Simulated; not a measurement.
# What the image correction does: O_i in Li₂O

An O interstitial, placed in a void with 8 neighbours (O_i) in Li₂O (Fm3̄m), in a supercell of 81 atoms. The energies are HSE06 results of an electronic-structure code. The same total energies are turned into formation energies twice: with the image charges screened by the host's static dielectric constant, and with the electronic dielectric constant.

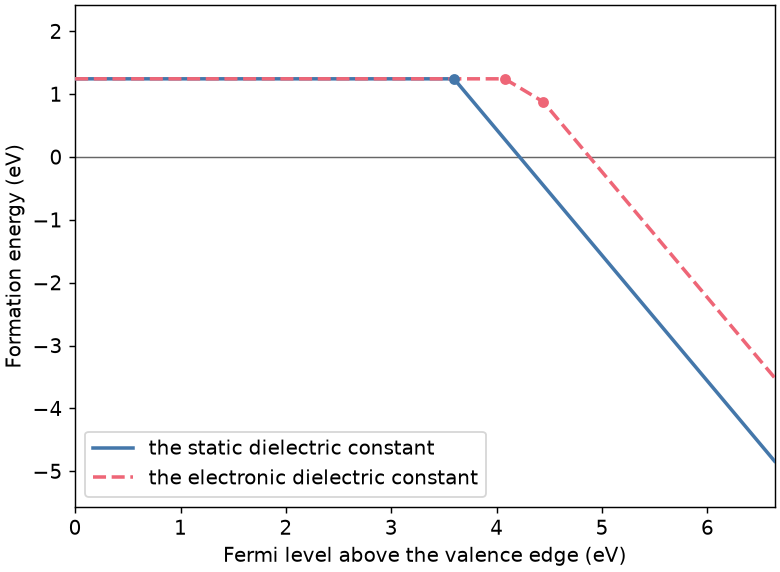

| charge state | static dielectric constant (eV) | the electronic dielectric constant (eV) | difference (eV) |
| --- | --- | --- | --- |
| +1 | 2.63 | 2.96 | 0.33 |
| 0 | 1.24 | 1.24 | 0.00 |
| −1 | 4.99 | 5.32 | 0.33 |
| −2 | 8.43 | 9.76 | 1.33 |

The ions were relaxed, so their share of the screening is missing; the state −2 shifts up by 1.33 eV, while the neutral one stays. The lowest states through the gap then read 0 → −1 → −2 in place of 0 → −2. Energies are for the Fermi level at the valence edge, with pure elements as references.

Unless a measurement is named, the values are calculated.

Measured cost of this study's runs, whether or not they are used above, all on 4 threads of Arm Neoverse V2, shared host:

| run | level | formula | atoms | charge | k-mesh | cutoff | runs | wall time |
| --- | --- | --- | --- | --- | --- | --- | --- | --- |
| relaxation of atoms, from a saved state | HSE06 | Li27O14 | 82 | -2 to 0 | 1×1×1 | 420 eV | 2 | 2 to 18 min each |
| relaxation of atoms, from a saved state | HSE06, spin-polarised | Li27O14 | 82 | -2 to +1 | 1×1×1 | 420 eV | 4 | 5.1 to 6.7 min each |
| SCF, from a saved state | HSE06 | Li27O14 | 82 | -2 to 0 | 1×1×1 | 420 eV | 4 | 41 s to 2.1 min each |
| SCF and fields at the nuclei, from a saved state | HSE06, spin-polarised | Li27O14 | 82 | -2 to +1 | 1×1×1 | 420 eV | 4 | 2.2 to 2.4 min each |
| SCF and bands | HSE06 | Li2O | 3 | 0 | 3×3×3 | 420 eV | 2 | 16 s to 3.9 min each |
| SCF, from a saved state | HSE06, spin-polarised | Li27O14 | 82 | -2 to +1 | 1×1×1 | 420 eV | 4 | 6.1 to 7.3 min each |
| place-levels (post-processing) | HSE06 | Li27O14 | 82 | 0 | – | – | 1 | 0.32 s |
| place-levels (post-processing) (altered settings) | HSE06 | Li27O14 | 82 | 0 | – | – | 1 | 0.31 s |

Each time is that of one step. Some steps read the files of earlier runs, which need not all be listed here.
